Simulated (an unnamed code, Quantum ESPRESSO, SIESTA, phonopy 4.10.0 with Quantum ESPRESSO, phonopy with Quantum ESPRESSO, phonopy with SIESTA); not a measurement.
# CsH (Fm-3m): modes at Γ in several programs

Is this structure of CsH (Fm-3m) stable at the zone centre, and do the programs agree?

Program: Quantum ESPRESSO 7.5. Level of theory: DFT LDA, plane waves, GBRV ultrasoft pseudopotentials (first level). Results are calculated unless marked as measured.

The database entry behind the starting cell differs from later determinations by our own check (0.1 to 0.3 % short, probably kX units), so it need not match the best structure at ambient conditions.

### 1. The structure

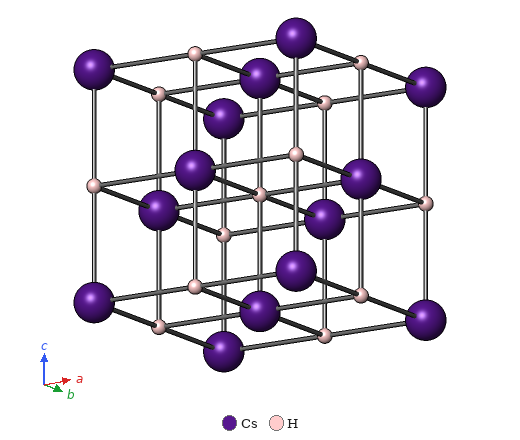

The cell as given, from a free direction (caesium purple, hydrogen pink). This picture shows the conventional cell, with its axes. Some periodic images of atoms are drawn too.

### 2. A first look

A cheap run with smearing and empty bands tells whether the crystal has a gap, which sets the smearing width and the k meshes later on.

This step: DFT LDA, scalar-relativistic, plane waves, PAW; PAW set soft_1 (unnamed code).

Input file input.yaml:

```yaml
crystal:
  lattice:
    - [-3.188, 0.0, 3.188]
    - [0.0, 3.188, 3.188]
    - [-3.188, 3.188, 0.0]
  atoms:
    - { symbol: Cs, position: [0.0, 0.0, 0.0] }
    - { symbol: H, position: [0.5, 0.5, 0.5] }
kpoints:
  mp_grid: { grid: [6, 6, 6] }
hamiltonian:
  xc: lda
  pseudopotentials: { kind: paw, paw: { folder: soft_1 }, xc_functional: pbe }
scf:
  occupations: { method: gaussian, width: 0.1 }
output:
  forces: true
  stress: true
  eigenvalues: true
```

Started as:

```
$ dft run input.yaml --threads 4 --pin off --max-ram 9216MiB --backend cpu --events-out ev --progress --plain --runs-dir out
```

Numbers of over 12 decimals in the logs are rounded to 6 here.

The log of the run:

```text
Engine: dft, aarch64-unknown-linux-gnu
Pseudopotentials: kind: paw
Pseudopotential: Cs, paw, valence charge 9, recommended cutoff 420 eV (normal), soft_1/Cs.paw
Pseudopotential: H, paw, valence charge 1, recommended cutoff 420 eV (normal), soft_1/H.paw
Functional definition: SPW92
  exchange = slater_x
  correlation = pw_c
Crystal: 2 atoms, lattice volume = 64.801 Å³
Basis set: ecut = 420 eV, 1243 PW (Γ)
Bands: 9, of which v1, the nominal top of the filled ones, is band 5 counted from 1 (4 counted from 0)
Symmetry: 48 space group operations
Space group: Fm-3m (ITA 225), of the structure as read, at distance tolerance 4.0e-5 Å
k-points: 16 of 216
Non-local potential: Cs, projectors of the file, l = 0: 3, l = 1: 2, l = 2: 2, l = 3: 2
Non-local potential: H, projectors of the file, l = 0: 2, l = 1: 1
PAW form: soft (Blöchl's): semilocal exchange-correlation on the pseudo side does not see the compensation charge
[...]
E_core_change = 0.270560  (= ΣΔE_core)
  E_smearing   = -0.000000  (= −TS)
  E_closure    = -0.000000  (closes the sum)
  Σ components = -5521.001744   (vs F -5521.001744, Δ=0.00e0)
--- Forces (eV/Å), atoms counted from 1 ---
  atom   1  Cs    -0.00000000     0.00000000    -0.00000000
  atom   2  H     -0.00000000    -0.00000000     0.00000000
  max |Σ_I F_I| component: 1.31e-30 eV/Å
--- Stress (GPa, compression-positive) ---
       -1.251930      -0.000000      -0.000000
        0.000000      -1.251930       0.000000
       -0.000000       0.000000      -1.251930
  P = ⅓ Tr σ = -1.2519 GPa (-12.519 kbar)
--- Band table (eV; the first three rows and the last of 16) ---
  k-point 0: bands = ["-18.3926", "-4.7708", "-4.7708", "-4.7708", "1.2526", "8.1269", "8.1269", "8.1269", "8.7833"]
  k-point 1: bands = ["-18.3731", "-5.0172", "-4.7956", "-4.7956", "1.6813", "7.2275", "8.2702", "8.2702", "8.5651"]
  k-point 2: bands = ["-18.3337", "-5.4482", "-4.8440", "-4.8440", "2.5659", "5.7937", "7.9326", "7.9326", "9.0873"]
  k-point 15: bands = ["-18.2884", "-5.4068", "-5.1764", "-5.0874", "2.2403", "6.4894", "7.6465", "8.4862", "11.3154"]
[key lines of the parts left out:]
SCF converged after 6 iterations
Free energy (F): -5521.001744 eV
Fermi energy:    4.092244 eV
```

Elapsed: 0.34 s, on 4 threads of Arm Neoverse V2, shared host; peak memory 0.28 GiB.

Worked out from the results:

- pressure: -1.252 GPa
- gap on the k-mesh: 1.953 eV
- volume per atom: 32.40 Å³

A gap of 2.0 eV opens on this mesh, so the crystal is taken as an insulator; the start stands at -1.3 GPa.

### 3. Relaxing the cell, Quantum ESPRESSO LDA

A level has its own equilibrium cell, which is sought here; levels that aren't relaxed below take the first one's cell. Plane waves with GBRV ultrasoft potentials: the basis doesn't move with the atoms and converges with the cutoff.

This step: DFT LDA, plane waves, GBRV ultrasoft pseudopotentials (Quantum ESPRESSO 7.5).

Input file relax.py:

```python
import os
import numpy as np
from ase.io import read, write
from ase.calculators.espresso import Espresso, EspressoProfile
from ase.constraints import FixSymmetry
from ase.optimize import BFGS
from ase.filters import FrechetCellFilter

def calculator(label):
    return Espresso(profile=EspressoProfile(command='mpirun -n 4 pw.x -nk 4', pseudo_dir=os.path.abspath('pseudo')), directory=label,
                    pseudopotentials={'Cs': 'Cs.upf', 'H': 'H.upf'}, kpts=(6, 6, 6),
                    input_data=dict(ecutwfc=54.0, ecutrho=324.0, occupations='smearing', smearing='gaussian', degauss=0.002, conv_thr=1e-10,
                                    mixing_beta=0.7, electron_maxstep=200, tprnfor=True, tstress=True, disk_io='none'))

atoms = read('POSCAR')
atoms.set_constraint(FixSymmetry(atoms, symprec=1e-3))
atoms.calc = calculator('relax')
opt = BFGS(FrechetCellFilter(atoms), trajectory='relax.traj')
if not opt.run(fmax=0.002, steps=80):
    raise RuntimeError('relaxation not converged')
print('cell', atoms.cell.cellpar().round(4), 'volume per atom', round(atoms.get_volume() / len(atoms), 4))
```

Input file POSCAR:

```
Cs H 
 1.0000000000000000
    -3.1880000000000002    0.0000000000000000    3.1880000000000002
     0.0000000000000000    3.1880000000000002    3.1880000000000002
    -3.1880000000000002    3.1880000000000002    0.0000000000000000
 Cs  H  
   1   1
Direct
 -0.0000000000000000  0.0000000000000000 -0.0000000000000000
  0.5000000000000000  0.5000000000000000  0.5000000000000000
```

Started as:

```
$ python relax.py
```

The log of the run:

```text
[clock times left out]
Step          Energy          fmax
BFGS:    0     -873.597276        0.261910
BFGS:    1     -873.600159        0.252516
BFGS:    2     -873.634162        0.035921
BFGS:    3     -873.634793        0.004122
BFGS:    4     -873.634799        0.000103
cell [ 4.3035  4.3035  4.3035 60.     60.     60.    ] volume per atom 28.1785
```

Relaxation path:

| step | energy less that of the first step (eV) | volume (Å³) |
| --- | --- | --- |
| 1 | 0.0000 | 64.80 |
| 2 | -0.0029 | 64.44 |
| 3 | -0.0369 | 55.42 |
| 4 | -0.0375 | 56.47 |
| 5 | -0.0375 | 56.36 |

| conventional cell, symmetrised | before | after | change |
| --- | --- | --- | --- |
| a (Å) | 6.376 | 6.086 | -4.5 % |
| b (Å) | 6.376 | 6.086 | -4.5 % |
| c (Å) | 6.376 | 6.086 | -4.5 % |
| volume (Å³/atom) | 32.40 | 28.18 | -13.0 % |

Final coordinates:

```xyz
2
Lattice="-3.0430 0.0000 3.0430 0.0000 3.0430 3.0430 -3.0430 3.0430 0.0000" Properties=species:S:1:pos:R:3 pbc="T T T"
Cs    0.0000    0.0000    0.0000
H    -3.0430    3.0430    3.0430
```

Numbers from this step:

```
volume per atom : 28.18 Å³
```

The cutoff is raised for this step, since the stress converges more slowly than the forces and a low one would shrink the cell.

### 4. Displaced cells, Quantum ESPRESSO LDA (own cell)

At the zone centre all cells move alike, so single atoms of the unit cell are moved, by 0.03 Å along the few directions that symmetry leaves unlike.

Input file forces.py:

```python
import os
import numpy as np
from ase.io import read, write
from ase.calculators.espresso import Espresso, EspressoProfile
from glob import glob

def calculator(label):
    return Espresso(profile=EspressoProfile(command='mpirun -n 4 pw.x -nk 4', pseudo_dir=os.path.abspath('pseudo')), directory=label,
                    pseudopotentials={'Cs': 'Cs.upf', 'H': 'H.upf'}, kpts=(6, 6, 6),
                    input_data=dict(ecutwfc=40.0, ecutrho=240.0, occupations='smearing', smearing='gaussian', degauss=0.002, conv_thr=1e-10,
                                    mixing_beta=0.7, electron_maxstep=200, tprnfor=True, tstress=False, disk_io='none'))

forces = []
for name in sorted(glob('POSCAR-*')):
    atoms = read(name, format='vasp')
    atoms.calc = calculator(name.replace('POSCAR', 'disp'))
    forces.append(atoms.get_forces())
    print(name, 'energy', round(atoms.get_potential_energy(), 6), 'eV  largest force', round(float(abs(forces[-1]).max()), 5), 'eV/A', flush=True)
np.save('forces.npy', np.array(forces))
```

Input file POSCAR:

```
Cs H 
 1.0000000000000000
    -3.0430274000000010    0.0000000000000000    3.0430274000000010
     0.0000000000000000    3.0430274000000002    3.0430274000000010
    -3.0430274000000010    3.0430274000000006    0.0000000000000000
 Cs  H  
   1   1
Direct
 -0.0000000000000000  0.0000000000000000  0.0000000000000000
  0.4999999999999998  0.5000000000000001  0.5000000000000001
```

Input file displace.py:

```python
import phonopy
from phonopy.interface.calculator import read_crystal_structure, write_supercells_with_displacements

cell, info = read_crystal_structure('POSCAR', interface_mode='vasp')
ph = phonopy.Phonopy(cell, supercell_matrix=[1, 1, 1], primitive_matrix='P')
ph.generate_displacements(distance=0.03)
write_supercells_with_displacements('vasp', ph.supercell, ph.supercells_with_displacements)
ph.save('phonopy_disp.yaml')
print(len(ph.supercells_with_displacements), 'displaced supercells of', len(ph.supercell), 'atoms')
```

Started as:

```
$ python displace.py
$ python forces.py
```

The log of the run:

```text
POSCAR-001 energy -873.633771 eV  largest force 0.01613 eV/A
POSCAR-002 energy -873.633758 eV  largest force 0.01611 eV/A
```

The largest force component is 0.016 eV/Å. The forces are taken at 40 Ry, well under the cutoff of the relaxation, so they carry a larger basis error.

### 5. Force constants by phonopy, Quantum ESPRESSO LDA (own cell)

Forces over shifts give the constants, symmetry fills in the rest, and the drift of the forces is removed so that the acoustic modes vanish at Γ.

Input file phonons.py:

```python
import numpy as np
import phonopy

ph = phonopy.load('phonopy_disp.yaml', produce_fc=False, is_nac=False)
f = np.load('forces.npy')
ph.forces = f - f.mean(axis=1, keepdims=True)
ph.produce_force_constants()
ph.symmetrize_force_constants()
ph.run_qpoints([[0, 0, 0]])
print('THz', np.round(ph.qpoints.frequencies[0], 3))
ph.set_irreps([0, 0, 0], degeneracy_tolerance=0.05)
ph.show_irreps()
```

Started as:

```
$ python phonons.py
```

The log of the run:

```text
THz [-0.     0.     0.    13.624 13.624 13.624]

-------------------------------
  Irreducible representations
-------------------------------
q-point: [0. 0. 0.]
Point group: m-3m
Point group at q-point: m-3m

Original rotation matrices:

     1         2         3         4         5         6
 --------  --------  --------  --------  --------  --------
  1  0  0  -1  0  0   1  1  1  -1 -1 -1   0  1  0   0 -1  0
  0  1  0   0 -1  0   0  0 -1   0  0  1   1  0  0  -1  0  0
  0  0  1   0  0 -1  -1  0  0   1  0  0  -1 -1 -1   1  1  1

     7         8         9        10        11        12
 --------  --------  --------  --------  --------  --------
  0  0 -1   0  0  1   0  0  1   0  0 -1  -1  0  0   1  0  0
  1  1  1  -1 -1 -1  -1 -1 -1   1  1  1   0 -1  0   0  1  0
  0 -1  0   0  1  0   1  0  0  -1  0  0   1  1  1  -1 -1 -1

    13        14        15        16        17        18
 --------  --------  --------  --------  --------  --------
 -1 -1 -1   1  1  1   0 -1  0   0  1  0   0  0  1   0  0 -1
  0  0  1   0  0 -1  -1  0  0   1  0  0   0  1  0   0 -1  0
  0  1  0   0 -1  0   0  0 -1   0  0  1  -1 -1 -1   1  1  1

    19        20        21        22        23        24
 --------  --------  --------  --------  --------  --------
 -1  0  0   1  0  0  -1 -1 -1   1  1  1   0 -1  0   0  1  0
  0  0 -1   0  0  1   1  0  0  -1  0  0   1  1  1  -1 -1 -1
  0 -1  0   0  1  0   0  0  1   0  0 -1  -1  0  0   1  0  0

    25        26        27        28        29        30
 --------  --------  --------  --------  --------  --------
  1  0  0  -1  0  0   1  1  1  -1 -1 -1   0  1  0   0 -1  0
 -1 -1 -1   1  1  1   0 -1  0   0  1  0   0  0  1   0  0 -1
  0  1  0   0 -1  0   0  0 -1   0  0  1   1  0  0  -1  0  0

    31        32        33        34        35        36
 --------  --------  --------  --------  --------  --------
  0  0 -1   0  0  1  -1 -1 -1   1  1  1   0 -1  0   0  1  0
[...]
37        38        39        40        41        42
 --------  --------  --------  --------  --------  --------
[...]
43        44        45        46        47        48
 --------  --------  --------  --------  --------  --------
[...]
Transformation matrix:

-0.500  0.000 -0.500
 0.000  0.500  0.500
 0.500  0.500  0.000

Rotation matrices after transformation matrix:

     E         i        C4        S4       C4^2       sgh
 --------  --------  --------  --------  --------  --------
[...]
C4        S4       C4^2       sgh       C2        sgd
 --------  --------  --------  --------  --------  --------
[...]
C4^2       sgh       C2        sgd       C3        S6
 --------  --------  --------  --------  --------  --------
[...]
C2        sgd       C3        S6        C4        S4
 --------  --------  --------  --------  --------  --------
[...]
C3        S6        C2        sgd       C3        S6
 --------  --------  --------  --------  --------  --------
[...]
C4        S4        C3        S6        C4        S4
 --------  --------  --------  --------  --------  --------
[...]
0  1  0   0 -1  0   0  0  1   0  0 -1   0  0  1   0  0 -1
  1  0  0  -1  0  0   1  0  0  -1  0  0   0 -1  0   0  1  0

    C3        S6        C2        sgd       C3        S6
 --------  --------  --------  --------  --------  --------
  0 -1  0   0  1  0  -1  0  0   1  0  0   0 -1  0   0  1  0
  0  0  1   0  0 -1   0  0  1   0  0 -1   0  0 -1   0  0  1
 -1  0  0   1  0  0   0  1  0   0 -1  0   1  0  0  -1  0  0

    C2        sgd       C3        S6        C4        S4
 --------  --------  --------  --------  --------  --------
 -1  0  0   1  0  0   0  1  0   0 -1  0   1  0  0  -1  0  0
  0  0 -1   0  0  1   0  0 -1   0  0  1   0  0 -1   0  0  1
  0 -1  0   0  1  0  -1  0  0   1  0  0   0  1  0   0 -1  0

Character table:

  1 (   0.000): T1u
    ( 3,   0.0) ( 3, 180.0) ( 1,   0.0) ( 1, 180.0) ( 1, 180.0) ( 1,   0.0)
    ( 1,   0.0) ( 1, 180.0) ( 1, 180.0) ( 1,   0.0) ( 1, 180.0) ( 1,   0.0)
    ( 1, 180.0) ( 1,   0.0) ( 1, 180.0) ( 1,   0.0) ( 0,   0.0) ( 0,   0.0)
    ( 1, 180.0) ( 1,   0.0) ( 0,   0.0) ( 0,   0.0) ( 1,   0.0) ( 1, 180.0)
    ( 0,   0.0) ( 0,   0.0) ( 1, 180.0) ( 1,   0.0) ( 0,   0.0) ( 0,   0.0)
    ( 1,   0.0) ( 1, 180.0) ( 0,   0.0) ( 0,   0.0) ( 1,   0.0) ( 1, 180.0)
    ( 0,   0.0) ( 0,   0.0) ( 1, 180.0) ( 1,   0.0) ( 0,   0.0) ( 0,   0.0)
    ( 1, 180.0) ( 1,   0.0) ( 0,   0.0) ( 0,   0.0) ( 1,   0.0) ( 1, 180.0)

  4 (  13.624): T1u
    ( 3,   0.0) ( 3, 180.0) ( 1,   0.0) ( 1, 180.0) ( 1, 180.0) ( 1,   0.0)
    ( 1,   0.0) ( 1, 180.0) ( 1, 180.0) ( 1,   0.0) ( 1, 180.0) ( 1,   0.0)
    ( 1, 180.0) ( 1,   0.0) ( 1, 180.0) ( 1,   0.0) ( 0,   0.0) ( 0,   0.0)
    ( 1, 180.0) ( 1,   0.0) ( 0,   0.0) ( 0,   0.0) ( 1,   0.0) ( 1, 180.0)
    ( 0,   0.0) ( 0,   0.0) ( 1, 180.0) ( 1,   0.0) ( 0,   0.0) ( 0,   0.0)
    ( 1,   0.0) ( 1, 180.0) ( 0,   0.0) ( 0,   0.0) ( 1,   0.0) ( 1, 180.0)
    ( 0,   0.0) ( 0,   0.0) ( 1, 180.0) ( 1,   0.0) ( 0,   0.0) ( 0,   0.0)
    ( 1, 180.0) ( 1,   0.0) ( 0,   0.0) ( 0,   0.0) ( 1,   0.0) ( 1, 180.0)
```

Worked out from the results:

```yaml
highest_optical_zone_centre_mode_no_lo_to_term: 454.4 cm⁻¹
lowest_optical_zone_centre_mode: 454.4 cm⁻¹
```

No LO-TO term; unit eigenvectors of the mass-weighted matrix. The modes at Γ (shares of kinetic energy by element, %):

| mode | frequency (cm⁻¹) | symmetry | Cs % | H % |
| --- | --- | --- | --- | --- |
| 1 | 0.0 | T1u | 99 | 1 |
| 2 | 0.0 | T1u | 99 | 1 |
| 3 | 0.0 | T1u | 99 | 1 |
| 4 | 454.4 | T1u | 1 | 99 |
| 5 | 454.4 | T1u | 1 | 99 |
| 6 | 454.4 | T1u | 1 | 99 |

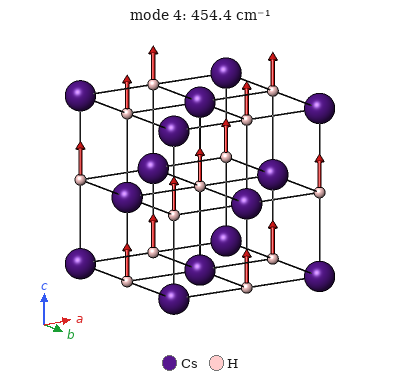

Displacement patterns of mode 4 at Γ; arrows are exaggerated. Some periodic images of atoms are drawn too.

The lowest optical mode at Γ lies at 454 cm⁻¹.

### 6. The level's own cell, SIESTA LDA TZP

A level has its own equilibrium cell, which is sought here; levels that aren't relaxed below take the first one's cell. Strictly confined atomic orbitals (TZP) keep the basis small; forces then carry an error of the basis and a ripple from the real-space grid.

This step: DFT LDA, numerical atomic orbitals (TZP), PseudoDojo norm-conserving pseudopotentials converted to PSML (SIESTA 5.4.2).

Input file relax.py:

```python
import os
import numpy as np
from ase.io import read, write
from ase.units import Rydberg
from ase.calculators.siesta import Siesta
from ase.calculators.siesta.parameters import Species
from ase.constraints import FixSymmetry
from ase.optimize import BFGS
from ase.filters import FrechetCellFilter

def calculator(label):
    return Siesta(label='siesta', directory=label, command='mpirun -n 4 siesta < PREFIX.fdf > PREFIX.out', xc='PW92', basis_set='TZP',
                  energy_shift=0.02 * Rydberg, mesh_cutoff=800 * Rydberg, spin='non-polarized', pseudo_path=os.path.abspath('pseudo'), symlink_pseudos=True,
                  species=[Species(symbol=e, basis_set='TZP', pseudopotential=e + '.psml') for e in ['Cs', 'H']],
                  fdf_arguments={'kgrid.MonkhorstPack': ['6 0 0 0.0', '0 6 0 0.0', '0 0 6 0.0'], 'SCF.DM.Tolerance': 1e-6, 'MaxSCFIterations': 200, 'SCF.MustConverge': True,
                                 'ElectronicTemperature': '0.01 eV', 'SCF.Mixer.Weight': 0.2, 'SCF.Mixer.History': 8, 'Diag.ParallelOverK': True,
                                 'Grid.CellSampling': ['0.5 0.5 0.0', '0.5 0.0 0.5', '0.0 0.5 0.5']})

atoms = read('POSCAR')
atoms.set_constraint(FixSymmetry(atoms, symprec=1e-3))
atoms.calc = calculator('relax')
opt = BFGS(FrechetCellFilter(atoms), trajectory='relax.traj')
if not opt.run(fmax=0.002, steps=80):
    raise RuntimeError('relaxation not converged')
print('cell', atoms.cell.cellpar().round(4), 'volume per atom', round(atoms.get_volume() / len(atoms), 4))
```

POSCAR is that of step 4.

Started as:

```
$ python relax.py
```

The log of the run:

```text
[clock times left out]
Step          Energy          fmax
BFGS:    0     -652.327893        0.151829
BFGS:    1     -652.328853        0.144142
BFGS:    2     -652.336885        0.015406
BFGS:    3     -652.336975        0.000963
cell [ 4.388  4.388  4.388 60.    60.    60.   ] volume per atom 29.8723
```

Relaxation path:

| step | energy less that of the first step (eV) | volume (Å³) |
| --- | --- | --- |
| 1 | 0.0000 | 56.36 |
| 2 | -0.0010 | 56.54 |
| 3 | -0.0090 | 60.10 |
| 4 | -0.0091 | 59.74 |

| conventional cell, symmetrised | before | after | change |
| --- | --- | --- | --- |
| a (Å) | 6.086 | 6.206 | +2.0 % |
| b (Å) | 6.086 | 6.206 | +2.0 % |
| c (Å) | 6.086 | 6.206 | +2.0 % |
| volume (Å³/atom) | 28.18 | 29.87 | +6.0 % |

The relaxed structure:

```xyz
2
Lattice="-3.1028 0.0000 3.1028 0.0000 3.1028 3.1028 -3.1028 3.1028 0.0000" Properties=species:S:1:pos:R:3 pbc="T T T"
Cs    0.0000    0.0000    0.0000
H    -3.1028    3.1028    3.1028
```

Worked out from the results:

```
volume per atom : 29.87 Å³
```

Its volume is 6.0 % above that of the first level, more than one functional should allow: the basis or the potentials of one of the two are at fault.

### 7. Forces on displaced atoms, SIESTA LDA TZP (own cell)

Input file forces.py:

```python
import os
import numpy as np
from ase.io import read, write
from ase.units import Rydberg
from ase.calculators.siesta import Siesta
from ase.calculators.siesta.parameters import Species
from glob import glob

def calculator(label):
    return Siesta(label='siesta', directory=label, command='mpirun -n 4 siesta < PREFIX.fdf > PREFIX.out', xc='PW92', basis_set='TZP',
                  energy_shift=0.02 * Rydberg, mesh_cutoff=800 * Rydberg, spin='non-polarized', pseudo_path=os.path.abspath('pseudo'), symlink_pseudos=True,
                  species=[Species(symbol=e, basis_set='TZP', pseudopotential=e + '.psml') for e in ['Cs', 'H']],
                  fdf_arguments={'kgrid.MonkhorstPack': ['6 0 0 0.0', '0 6 0 0.0', '0 0 6 0.0'], 'SCF.DM.Tolerance': 1e-6, 'MaxSCFIterations': 200, 'SCF.MustConverge': True,
                                 'ElectronicTemperature': '0.01 eV', 'SCF.Mixer.Weight': 0.2, 'SCF.Mixer.History': 8, 'Diag.ParallelOverK': True,
                                 'Grid.CellSampling': ['0.5 0.5 0.0', '0.5 0.0 0.5', '0.0 0.5 0.5']})

forces = []
for name in sorted(glob('POSCAR-*')):
    atoms = read(name, format='vasp')
    atoms.calc = calculator(name.replace('POSCAR', 'disp'))
    forces.append(atoms.get_forces())
    print(name, 'energy', round(atoms.get_potential_energy(), 6), 'eV  largest force', round(float(abs(forces[-1]).max()), 5), 'eV/A', flush=True)
np.save('forces.npy', np.array(forces))
```

Input file POSCAR:

```
Cs H 
 1.0000000000000000
    -3.1028161000000001    0.0000000000000000    3.1028161000000001
     0.0000000000000000    3.1028160999999996    3.1028161000000001
    -3.1028161000000001    3.1028160999999996    0.0000000000000000
 Cs  H  
   1   1
Direct
 -0.0000000000000000  0.0000000000000000  0.0000000000000000
  0.5000000000000000  0.5000000000000000  0.5000000000000000
```

displace.py is that of step 4.

Started as:

```
$ python displace.py
$ python forces.py
```

The log of the run:

```text
POSCAR-001 energy -652.33665 eV  largest force 0.01511 eV/A
POSCAR-002 energy -652.336654 eV  largest force 0.01512 eV/A
```

Worked out from the results:

```yaml
net_force_left_over_by_displaced_cell: 3.00e-5, 3.00e-5 eV/Å
```

The largest force component is 0.015 eV/Å.

(Continued in part 2 of 2.)

[Host names and launcher messages were left out of these logs when they were recorded.]

[Logs are printed without paths, hosts, clocks, repeated set-up lines and the standing remarks that a program may print on its own settings, such as how far it seeks lower states.]

[Hosts, paths, dates, database ids (printed as entryN), source tags and the programs' standing remarks are cut or masked in the printed files.]
